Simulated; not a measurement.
**Run report: C₂H₆, single-point calculation**

The run: single-point calculation of C₂H₆. Method and program: RKS PBE-QIDH (frozen core)/def2-TZVPP.

The geometry comes from this level: PBE0-D4/def2-TZVP.

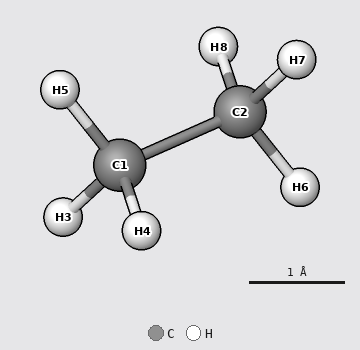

The structure as given in the input (ball-and-stick view, seen at a tilt; atoms are numbered from 1 in the order of the input). Bond lengths as drawn: C–C 1.52 Å and C–H 1.09 Å.

## Input file
```yaml
crystal:
  periodic: [false, false, false]
  atoms:
    - {symbol: C, position_ang: [0.558988, -0.485691, 1.267955]}
    - {symbol: C, position_ang: [-0.081908, -1.675084, 0.574418]}
    - {symbol: H, position_ang: [0.813921, 0.301984, 0.554830]}
    - {symbol: H, position_ang: [-0.111249, -0.049609, 2.012629]}
    - {symbol: H, position_ang: [1.479147, -0.772494, 1.782767]}
    - {symbol: H, position_ang: [-1.003682, -1.388872, 0.062210]}
    - {symbol: H, position_ang: [-0.334056, -2.464056, 1.287088]}
    - {symbol: H, position_ang: [0.587143, -2.109251, -0.172450]}
basis:
  gaussian: {orbitals: def2-TZVPP}
hamiltonian: {xc: {name: PBE-QIDH}}
```

Hardware: 8 threads of Intel Xeon, 31 GiB of memory available, shared host.

Launched with:
```bash
dft run in.yaml --threads 8 --pin off --events-out ev --progress --plain --max-ram 19148MiB
```

## What the program printed
```
Functional definition: PBE-QIDH
  name "PBE-QIDH"
  cite "Brémond, Sancho-García, Pérez-Jiménez & Adamo, J. Chem. Phys. 141, 031101 (2014) doi:10.1063/1.4890314"
  cite "Perdew, Burke & Ernzerhof, Phys. Rev. Lett. 77, 3865 (1996) doi:10.1103/PhysRevLett.77.3865"
  parameter a = 3^(-1/3)
  parameter c = 1/3
  exchange = (1 - a)*pbe_x + a*exact_x
  correlation = (1 - c)*pbe_c + c*(mp2_os + mp2_ss)
824 factors; integrals over basis functions are off by at most 8.2e-4 eV
mean field evaluation 1: about -2163.2969 eV, gradient 3.5e1 eV
mean field evaluation 2: about -2163.2962 eV, gradient 3.5e1 eV
mean field evaluation 4: about -2166.1540 eV, gradient 1.6e0 eV
mean field evaluation 8: about -2166.1630 eV, gradient 4.1e-2 eV
mean field evaluation 16: about -2166.1630 eV, gradient 4.3e-6 eV
mean field -2166.16299349 eV, -79.6050217326 hartree, gradient 4.3e-6 eV, S^2 0.000000; 0 other end points of the search recorded, 0 dependent functions left out
2 core orbitals not correlated: weight in the atoms' cores, before any rotation towards them, 1.000 or more for the frozen orbitals, at most 0.000 for the correlated occupied ones
reference -2166.16300412 eV, -79.6050221233 hartree; 7, 7 occupied and 137, 137 virtual orbitals, 824 factors
second order -11.24488110 eV of doubles, -0.00000000 eV of singles
Total energy: -2169.91129782 eV, -79.7427693761 hartree
```

## Results in brief

- outcome: converged
- total energy: −2169.9113 eV
- mean-field energy: −2166.1630 eV
- SCF solution under orbital rotations: stable
- wall time: 0.8 s (CPU time 2.8 s)
- peak memory: 0.6 GiB
